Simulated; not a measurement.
# Electron bands of MoS₂

A single layer of MoS₂ with a hexagonal cell, 3.1 Å from its lowest to its highest nuclei, a = 3.141 Å in the plane. The bands below were calculated with the PBEsol functional (a plane-wave cutoff of 300 eV and 10 × 10 × 1 k-points). Zero is the top of the valence band.

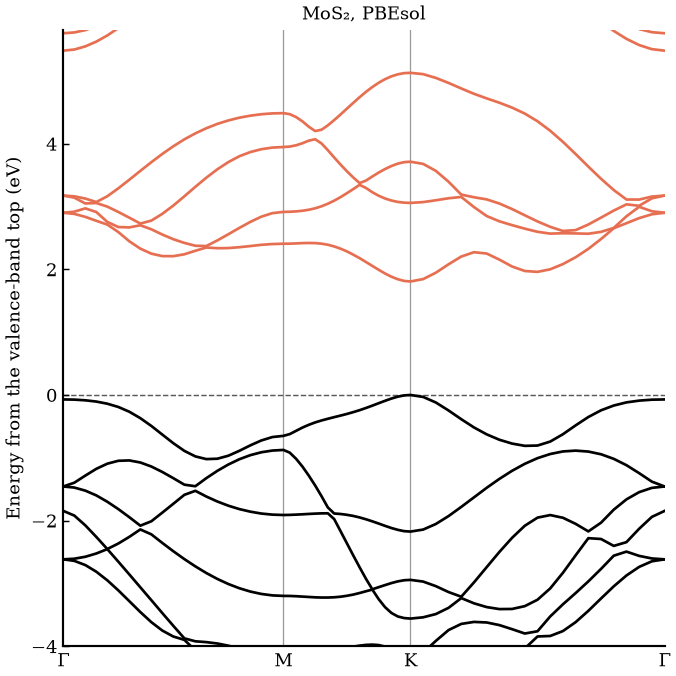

Both band edges lie at K on this path. The smallest gap on the path, 1.81 eV, is a vertical one to within 0.01 eV. Gaps from PBEsol tend to fall short of measured ones, often by a third or more. Spin–orbit coupling isn't included.

| point | highest filled (eV) | lowest empty (eV) | difference (eV) |
| --- | --- | --- | --- |
| Γ | −0.07 | 2.90 | 2.97 |
| M | −0.65 | 2.41 | 3.06 |
| K | 0.00 | 1.81 | 1.81 |

The run (SCF, optical response and bands, PBEsol, MoS2, 3 atoms, k-mesh 10×10×1, cutoff 300 eV, dense mesh 21×21×1) took 78 s on 2 threads of Intel Xeon at 2.80GHz (Skylake/Cascade Lake), shared host.
